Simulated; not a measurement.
# Na₃BrO: crystal structure

Na₃BrO in the cubic space group Pm3̄m, with a = 4.445 Å. The picture shows the structure after relaxing cell and atoms with LDA.

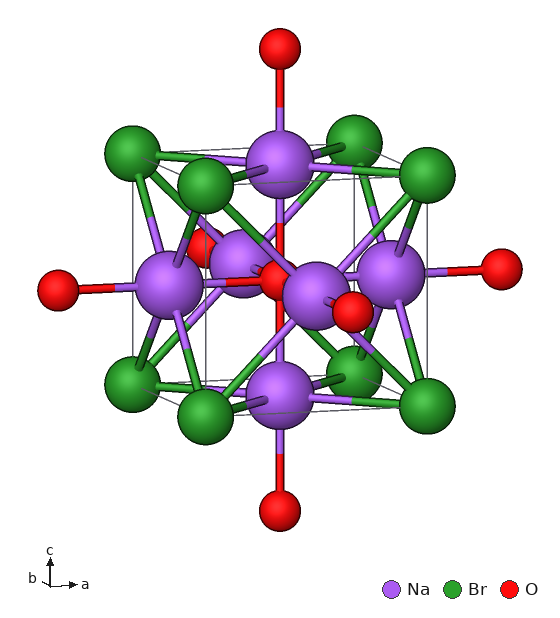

The frame is the conventional cell. Atoms beyond the cell are drawn where they complete the neighbours of those inside.

## Read from the plot

1. How many Br or O atoms surround each Na, and how are they arranged?
2. And seen from O: to which atoms is it bound?

## Answers

1. Four Br and two O, at the corners of a distorted octahedron, two at 2.22 Å and four at 3.14 Å.
2. To six Na.

Whether Na₃BrO takes this structure at room conditions isn't tested here.

The run (cell relaxation, LDA, Na3BrO, 5 atoms, k-mesh 4×4×4, cutoff 420 eV) took 2.5 s on 4 threads of Arm Neoverse V1, shared host.
